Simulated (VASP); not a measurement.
## Phonon calculation of BP (part 1 of 2)

System: BP (F-43m, 2 atoms in the cell).
Method: Kohn-Sham DFT of a periodic cell, PBEsol, VASP PAW PBE potentials, recommended, no spin polarisation (VASP 6.6.1).

The structure derives from an entry of the Crystallography Open Database. It belongs to a series of runs on one base structure; here: zone-centre phonons at 30 GPa.

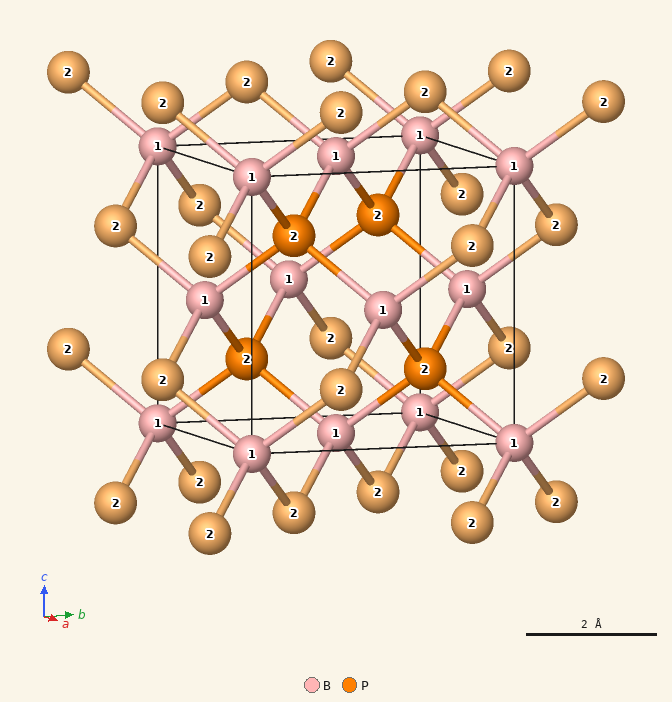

Fig. 1: The input geometry (ball-and-stick view of the cell 4 times as large as that of the calculation, set on its symmetry axes, seen slightly off an axis; neighbours outside the cell are drawn fainter; atoms are numbered from 1 in the order of the input).

INCAR
```
SYSTEM = BP
PREC = Accurate
ENCUT = 520
EDIFF = 1E-8
ISMEAR = 0
SIGMA = 0.01
LREAL = .False.
LASPH = .True.
NELM = 100
ALGO = Normal
ISIF = 2
LWAVE = .False.
LCHARG = .True.
GGA = PS
NBANDS = 11
IBRION = 8
NSW = 1
LEPSILON = .True.
```

KPOINTS
```
regular mesh
0
Gamma
  12 12 12
  0 0 0
```

POSCAR
```
BP
1.0
    0.0000000000      2.1591398059      2.1591398059
    2.1591398059      0.0000000000      2.1591398059
    2.1591398059      2.1591398059      0.0000000000
B P
1 1
Direct
    0.0000000000      0.0000000000      0.0000000000
    0.7500000000      0.7500000000      0.7500000000
```

Run on 1 thread of Intel Xeon (Sapphire Rapids), 64 GiB of memory available, shared host.

Command:
```bash
cat potpaw_PBE.64/B/POTCAR potpaw_PBE.64/P/POTCAR > POTCAR
mpirun -np 1 vasp_std > vasp.out
```

OSZICAR
```
N       E                     dE             d eps       ncg     rms          rms(c)
DAV:   1     0.886363803945E+01    0.88636E+01   -0.40380E+03  1584   0.667E+02
DAV:   2    -0.139132746909E+02   -0.22777E+02   -0.21663E+02  2104   0.116E+02
DAV:   3    -0.144836806411E+02   -0.57041E+00   -0.56916E+00  2001   0.156E+01
DAV:   4    -0.144853746378E+02   -0.16940E-02   -0.16938E-02  1854   0.100E+00
DAV:   5    -0.144853809174E+02   -0.62797E-05   -0.62796E-05  1975   0.615E-02    0.871E+00
DAV:   6    -0.135860575741E+02    0.89932E+00   -0.17175E+00  1812   0.607E+00    0.464E+00
DAV:   7    -0.134323153638E+02    0.15374E+00   -0.41637E-01  1978   0.321E+00    0.141E+00
DAV:   8    -0.134219261565E+02    0.10389E-01   -0.30916E-02  1896   0.106E+00    0.207E-01
DAV:   9    -0.134220603871E+02   -0.13423E-03   -0.68459E-04  1833   0.190E-01    0.132E-01
DAV:  10    -0.134221044785E+02   -0.44091E-04   -0.93557E-05  1796   0.590E-02    0.227E-02
DAV:  11    -0.134221079136E+02   -0.34351E-05   -0.65388E-06  1969   0.149E-02    0.320E-02
DAV:  12    -0.134221081449E+02   -0.23121E-06   -0.16093E-06  1836   0.600E-03    0.144E-02
DAV:  13    -0.134221081167E+02    0.28135E-07   -0.36482E-08  1911   0.138E-03    0.785E-03
DAV:  14    -0.134221081093E+02    0.74441E-08   -0.30426E-08  1320   0.793E-04
   1 F= -.13422108E+02 E0= -.13422108E+02  d E =-.816984E-15
 Linear response reoptimize wavefunctions
DAV:   1    -0.134221081127E+02   -0.34255E-08   -0.96303E-10  1333   0.263E-04
DAV:   2    -0.134221081127E+02   -0.12392E-10   -0.30007E-11   924   0.432E-05
 Linear response G [H, r] |phi>, progress :
  Direction:   1
       N       E                     dE             d eps       ncg     rms
RMM:   1    -0.441925786306E+02   -0.44193E+02   -0.99531E+01  4013   0.392E+01
RMM:   2    -0.332797126306E+02    0.10913E+02   -0.23581E+00  2608   0.939E+00
RMM:   3    -0.332512914065E+02    0.28421E-01   -0.25165E-02  2740   0.863E-01
RMM:   4    -0.332507807189E+02    0.51069E-03   -0.52762E-05  2816   0.913E-02
RMM:   5    -0.332507925034E+02   -0.11784E-04    0.88084E-06  2824   0.999E-03
RMM:   6    -0.332507933952E+02   -0.89188E-06    0.29721E-06  2861   0.131E-03
RMM:   7    -0.332507926982E+02    0.69706E-06    0.11823E-05  2638   0.214E-04
RMM:   8    -0.332507937403E+02   -0.10421E-05    0.64247E-08  2174   0.875E-05
RMM:   9    -0.332507937471E+02   -0.68199E-08   -0.81819E-06  1879   0.805E-05
RMM:  10    -0.332507937508E+02   -0.37375E-08   -0.61571E-06  1675   0.807E-05
RMM:  11    -0.332507937488E+02    0.20536E-08   -0.91493E-06  1503   0.807E-05
 Linear response G [H, r] |phi>, progress :
  Direction:   2
       N       E                     dE             d eps       ncg     rms
RMM:   1    -0.398047945530E+02   -0.39805E+02   -0.86477E+01  4018   0.373E+01
RMM:   2    -0.337733621220E+02    0.60314E+01   -0.14274E+00  2597   0.797E+00
RMM:   3    -0.337729492886E+02    0.41283E-03   -0.14500E-02  2726   0.717E-01
RMM:   4    -0.337728123690E+02    0.13692E-03   -0.29013E-04  2813   0.776E-02
RMM:   5    -0.337727975159E+02    0.14853E-04   -0.13813E-05  2817   0.885E-03
RMM:   6    -0.337727965768E+02    0.93912E-06   -0.21934E-06  2850   0.119E-03
RMM:   7    -0.337727963670E+02    0.20981E-06    0.18273E-07  2605   0.214E-04
RMM:   8    -0.337727963995E+02   -0.32524E-07    0.10383E-06  2218   0.102E-04
RMM:   9    -0.337727964048E+02   -0.52590E-08    0.48560E-07  1945   0.955E-05
RMM:  10    -0.337727964042E+02    0.56524E-09    0.13079E-06  1701   0.958E-05
RMM:  11    -0.337727964042E+02    0.96634E-12    0.15234E-06  1493   0.961E-05
 Linear response G [H, r] |phi>, progress :
  Direction:   3
       N       E                     dE             d eps       ncg     rms
RMM:   1    -0.250270108754E+02   -0.25027E+02    0.54170E+01  3906   0.366E+01
RMM:   2    -0.203348540200E+02    0.46922E+01   -0.19917E+00  2568   0.826E+00
RMM:   3    -0.202972357048E+02    0.37618E-01   -0.28605E-02  2710   0.802E-01
RMM:   4    -0.202964647839E+02    0.77092E-03   -0.20720E-04  2776   0.860E-02
RMM:   5    -0.202964619538E+02    0.28302E-05   -0.54406E-06  2784   0.101E-02
RMM:   6    -0.202964617535E+02    0.20026E-06   -0.44064E-07  2815   0.135E-03
RMM:   7    -0.202964617310E+02    0.22543E-07   -0.46180E-07  2563   0.214E-04
RMM:   8    -0.202964618712E+02   -0.14026E-06    0.40714E-07  2189   0.803E-05
RMM:   9    -0.202964618718E+02   -0.59558E-09   -0.25976E-06  1888   0.711E-05
RMM:  10    -0.202964618706E+02    0.12633E-08   -0.33918E-06  1678   0.712E-05
RMM:  11    -0.202964618686E+02    0.19894E-08   -0.24860E-06  1474   0.714E-05
RMM:  12    -0.202964618687E+02   -0.12996E-09   -0.25635E-06  1290   0.717E-05
 Linear response to external field (no local field effect), progress :
  Direction:   1
       N       E                     dE             d eps       ncg     rms          rms(c)
RMM:   1    -0.594025355482E+00   -0.59403E+00   -0.27073E+00  3685   0.282E+00
RMM:   2    -0.613517436864E+00   -0.19492E-01   -0.46258E-03  2593   0.398E-01
RMM:   3    -0.613548764724E+00   -0.31328E-04   -0.29430E-05  2643   0.292E-02
RMM:   4    -0.613548973282E+00   -0.20856E-06   -0.20549E-07  2694   0.279E-03
RMM:   5    -0.613548976236E+00   -0.29543E-08    0.25149E-10  2540   0.243E-04
 Linear response to external field (no local field effect), progress :
  Direction:   2
       N       E                     dE             d eps       ncg     rms          rms(c)
RMM:   1    -0.577944040951E+00   -0.57794E+00   -0.25828E+00  3685   0.280E+00
RMM:   2    -0.596191353536E+00   -0.18247E-01   -0.45483E-03  2594   0.389E-01
RMM:   3    -0.596221794490E+00   -0.30441E-04   -0.28402E-05  2654   0.286E-02
RMM:   4    -0.596221988558E+00   -0.19407E-06   -0.19732E-07  2727   0.271E-03
RMM:   5    -0.596221991466E+00   -0.29078E-08    0.16570E-10  2528   0.234E-04
 Linear response to external field (no local field effect), progress :
  Direction:   3
       N       E                     dE             d eps       ncg     rms          rms(c)
RMM:   1    -0.241710184750E+00   -0.24171E+00   -0.10340E+00  3650   0.195E+00
RMM:   2    -0.249079813827E+00   -0.73696E-02   -0.19848E-03  2603   0.280E-01
RMM:   3    -0.249096004210E+00   -0.16190E-04   -0.13052E-05  2642   0.220E-02
RMM:   4    -0.249096098098E+00   -0.93888E-07   -0.10894E-07  2684   0.215E-03
RMM:   5    -0.249096098901E+00   -0.80318E-09   -0.67302E-10  2542   0.205E-04
 Linear response to external field, progress :
  Direction:   1
       N       E                     dE             d eps       ncg     rms          rms(c)
RMM:   1    -0.471243594426E+00   -0.47124E+00   -0.21082E+00 14396   0.252E+00
RMM:   2    -0.486262760626E+00   -0.15019E-01   -0.37160E-03 10139   0.356E-01    0.112E+00
RMM:   3    -0.474386052404E+00    0.11877E-01   -0.53260E-03 10241   0.400E-01    0.634E-01
RMM:   4    -0.485727401389E+00   -0.11341E-01   -0.49667E-03 10209   0.396E-01    0.121E-01
RMM:   5    -0.489787106076E+00   -0.40597E-02   -0.95091E-05 10361   0.654E-02    0.127E-02
RMM:   6    -0.489822100075E+00   -0.34994E-04   -0.73072E-07 10660   0.680E-03    0.645E-03
RMM:   7    -0.489900517359E+00   -0.78417E-04   -0.24198E-07 10592   0.357E-03    0.536E-04
RMM:   8    -0.489901987081E+00   -0.14697E-05   -0.34524E-09 11016   0.500E-04    0.203E-04
RMM:   9    -0.489903998667E+00   -0.20116E-05   -0.16690E-10  9679   0.141E-04    0.274E-05
RMM:  10    -0.489904190520E+00   -0.19185E-06   -0.34015E-11  7025   0.335E-05    0.284E-06
 Linear response to external field, progress :
  Direction:   2
       N       E                     dE             d eps       ncg     rms          rms(c)
RMM:   1    -0.471220344662E+00   -0.47122E+00   -0.21080E+00 14396   0.252E+00
RMM:   2    -0.486262724365E+00   -0.15042E-01   -0.37177E-03 10138   0.356E-01    0.112E+00
RMM:   3    -0.474385818656E+00    0.11877E-01   -0.53279E-03 10247   0.400E-01    0.634E-01
RMM:   4    -0.485727602653E+00   -0.11342E-01   -0.49678E-03 10208   0.396E-01    0.121E-01
RMM:   5    -0.489787392142E+00   -0.40598E-02   -0.95034E-05 10359   0.654E-02    0.127E-02
RMM:   6    -0.489822367894E+00   -0.34976E-04   -0.72809E-07 10665   0.680E-03    0.645E-03
RMM:   7    -0.489900781795E+00   -0.78414E-04   -0.24214E-07 10595   0.357E-03    0.536E-04
RMM:   8    -0.489902252898E+00   -0.14711E-05   -0.30109E-09 11005   0.499E-04    0.203E-04
RMM:   9    -0.489904264524E+00   -0.20116E-05   -0.34392E-11  9710   0.142E-04    0.274E-05
RMM:  10    -0.489904453671E+00   -0.18915E-06    0.27574E-12  6970   0.334E-05    0.292E-06
 Linear response to external field, progress :
  Direction:   3
       N       E                     dE             d eps       ncg     rms          rms(c)
RMM:   1    -0.471249202056E+00   -0.47125E+00   -0.21083E+00 14397   0.252E+00
RMM:   2    -0.486262731235E+00   -0.15014E-01   -0.37153E-03 10138   0.356E-01    0.112E+00
RMM:   3    -0.474385827780E+00    0.11877E-01   -0.53278E-03 10247   0.400E-01    0.634E-01
RMM:   4    -0.485727601700E+00   -0.11342E-01   -0.49678E-03 10208   0.396E-01    0.121E-01
RMM:   5    -0.489787389894E+00   -0.40598E-02   -0.95025E-05 10360   0.654E-02    0.127E-02
RMM:   6    -0.489822369142E+00   -0.34979E-04   -0.72797E-07 10665   0.680E-03    0.645E-03
RMM:   7    -0.489900782596E+00   -0.78413E-04   -0.24219E-07 10597   0.357E-03    0.536E-04
RMM:   8    -0.489902253712E+00   -0.14711E-05   -0.30523E-09 11009   0.499E-04    0.203E-04
RMM:   9    -0.489904264340E+00   -0.20106E-05   -0.20933E-10  9695   0.142E-04    0.274E-05
RMM:  10    -0.489904454414E+00   -0.19007E-06   -0.17988E-12  6949   0.334E-05    0.292E-06
 Linear response DOF=           2
 Linear response progress:
  Degree of freedom:   1/  2
       N       E                     dE             d eps       ncg     rms          rms(c)
RMM:   1    -0.497372357383E-01   -0.49737E-01   -0.14007E-02 15373   0.108E+00
RMM:   2    -0.457355298607E-01    0.40017E-02   -0.80280E-04  9908   0.216E-01    0.177E-01
RMM:   3    -0.455752531591E-01    0.16028E-03   -0.23520E-04  9985   0.103E-01    0.904E-02
RMM:   4    -0.460672764099E-01   -0.49202E-03   -0.23974E-04  9848   0.956E-02    0.961E-03
RMM:   5    -0.460550576760E-01    0.12219E-04    0.57393E-06 10331   0.103E-02    0.125E-03
RMM:   6    -0.460585715406E-01   -0.35139E-05    0.86593E-07 10412   0.116E-03    0.579E-04
RMM:   7    -0.460572624820E-01    0.13091E-05    0.31309E-07 10581   0.266E-04    0.126E-04
RMM:   8    -0.460574337781E-01   -0.17130E-06    0.37904E-08 10802   0.551E-05    0.218E-05
RMM:   9    -0.460574241190E-01    0.96591E-08   -0.43465E-08 11021   0.209E-05    0.292E-06
 Linear response progress:
  Degree of freedom:   2/  2
       N       E                     dE             d eps       ncg     rms          rms(c)
RMM:   1    -0.430358927837E-01   -0.43036E-01   -0.69535E-03 14596   0.127E+00
RMM:   2    -0.400006262999E-01    0.30353E-02   -0.13719E-03  9799   0.195E-01    0.158E-01
RMM:   3    -0.400054100949E-01   -0.47838E-05   -0.78632E-05 10190   0.366E-02    0.896E-02
RMM:   4    -0.403374139055E-01   -0.33200E-03   -0.39767E-05 10104   0.381E-02    0.938E-03
RMM:   5    -0.402988408502E-01    0.38573E-04   -0.11386E-05 10483   0.676E-03    0.416E-03
RMM:   6    -0.402960205805E-01    0.28203E-05   -0.93481E-07 10497   0.677E-04    0.325E-03
RMM:   7    -0.402953569947E-01    0.66359E-06   -0.58582E-07 10576   0.467E-04    0.141E-04
RMM:   8    -0.402946594692E-01    0.69753E-06   -0.62995E-08 10707   0.768E-05    0.747E-05
RMM:   9    -0.402945091998E-01    0.15027E-06    0.61096E-08 10931   0.306E-05    0.608E-06
RMM:  10    -0.402945212105E-01   -0.12011E-07   -0.22198E-08 10952   0.836E-06    0.686E-06
RMM:  11    -0.402945119111E-01    0.92994E-08   -0.10270E-08  9908   0.632E-06    0.438E-07
 Linear response finished
```

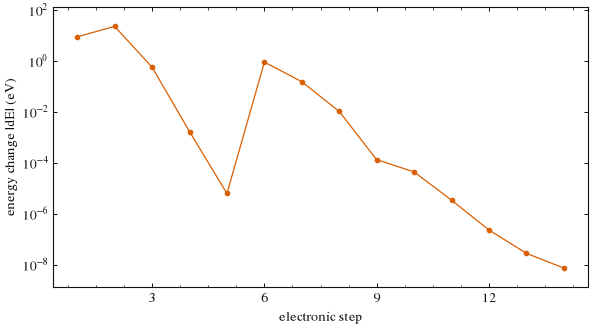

Fig. 2: Convergence of the self-consistent field: energy change |dE| against the electronic step. It takes 14 electronic steps. The density is held fixed in the first few steps, and dE rises again when its update begins.

Parts of OUTCAR
```
SYSTEM = BP
   PREC = Accurate
   ENCUT = 520
   EDIFF = 1E-8
   ISMEAR = 0
   LREAL = .False.
   LASPH = .True.
   NELM = 100
   ISIF = 2
   GGA = PS
   IBRION = 8
   NSW = 1
   LEPSILON = .True.

 ion  position               nearest neighbor table
   1  0.000  0.000  0.000-   2 1.87   2 1.87   2 1.87   2 1.87
   2  0.750  0.750  0.750-   1 1.87   1 1.87   1 1.87   1 1.87

  LATTYP: Found a face centered cubic cell.
 ALAT       =     4.3182796118

  Lattice vectors:

 A1 = (   0.0000000000,   2.1591398059,   2.1591398059)
 A2 = (   2.1591398059,   0.0000000000,   2.1591398059)
 A3 = (   2.1591398059,   2.1591398059,   0.0000000000)

Analysis of symmetry for initial positions (statically):
=====================================================================
 Subroutine PRICEL returns:
 Original cell was already a primitive cell.

 Routine SETGRP: Setting up the symmetry group for a
 face centered cubic supercell.

 Subroutine GETGRP returns: Found 24 space group operations
 (whereof 24 operations were pure point group operations)
 out of a pool of 48 trial point group operations.

The static configuration has the point symmetry T_d .

Analysis of symmetry for dynamics (positions and initial velocities):
=====================================================================
 Subroutine PRICEL returns:
 Original cell was already a primitive cell.

 Routine SETGRP: Setting up the symmetry group for a
 face centered cubic supercell.

 Subroutine GETGRP returns: Found 24 space group operations
 (whereof 24 operations were pure point group operations)
 out of a pool of 48 trial point group operations.

The dynamic configuration has the point symmetry T_d .

 Subroutine INISYM returns: Found 24 space group operations
 (whereof 24 operations are pure point group operations),
 and found     1 'primitive' translations

----------------------------------------------------------------------------------------

                                     Primitive cell

  volume of cell :      20.1313

  direct lattice vectors                    reciprocal lattice vectors
     0.000000000  2.159139806  2.159139806    -0.231573703  0.231573703  0.231573703
     2.159139806  0.000000000  2.159139806     0.231573703 -0.231573703  0.231573703
     2.159139806  2.159139806  0.000000000     0.231573703  0.231573703 -0.231573703

  length of vectors
     3.053484797  3.053484797  3.053484797     0.401097419  0.401097419  0.401097419

  position of ions in fractional coordinates (direct lattice)
     0.000000000  0.000000000  0.000000000
     0.750000000  0.750000000  0.750000000

  ion indices of the primitive-cell ions
   primitive index   ion index
                 1           1
                 2           2

----------------------------------------------------------------------------------------

 KPOINTS: regular mesh

Automatic generation of k-mesh.
 Grid dimensions read from file:
 generate k-points for:   12   12   12

 Generating k-lattice:

  Cartesian coordinates                     Fractional coordinates (reciprocal lattice)
    -0.019297809  0.019297809  0.019297809     0.083333333  0.000000000  0.000000000
     0.019297809 -0.019297809  0.019297809     0.000000000  0.083333333  0.000000000
     0.019297809  0.019297809 -0.019297809     0.000000000  0.000000000  0.083333333

  Length of vectors
     0.033424785  0.033424785  0.033424785

  Shift w.r.t. Gamma in fractional coordinates (k-lattice)
     0.000000000  0.000000000  0.000000000

 Subroutine IBZKPT returns following result:
 ===========================================

 Found     72 irreducible k-points:

 Following reciprocal coordinates:
            Coordinates               Weight
  0.000000  0.000000  0.000000      1.000000
  0.083333  0.000000  0.000000      8.000000
  0.166667  0.000000  0.000000      8.000000
  0.250000  0.000000  0.000000      8.000000
  0.333333  0.000000  0.000000      8.000000
  0.416667  0.000000  0.000000      8.000000
  0.500000  0.000000  0.000000      4.000000
  0.083333  0.083333  0.000000      6.000000
  0.166667  0.083333  0.000000     24.000000
  0.250000  0.083333  0.000000     24.000000
  0.333333  0.083333  0.000000     24.000000
  0.416667  0.083333  0.000000     24.000000
  0.500000  0.083333  0.000000     24.000000
 -0.416667  0.083333  0.000000     24.000000
 -0.333333  0.083333  0.000000     24.000000
 -0.250000  0.083333  0.000000     24.000000
 -0.166667  0.083333  0.000000     24.000000
 -0.083333  0.083333  0.000000     12.000000
  0.166667  0.166667  0.000000      6.000000
  0.250000  0.166667  0.000000     24.000000
  0.333333  0.166667  0.000000     24.000000
  0.416667  0.166667  0.000000     24.000000
  0.500000  0.166667  0.000000     24.000000
 -0.416667  0.166667  0.000000     24.000000
 [... further k-points ...]
```

Timing: the PBEsol phonon run behind this needed 2.4 min (wall time) on one MPI rank of Intel Xeon Platinum 8488C (Sapphire Rapids). The machine was shared with other jobs, which can slow a run.
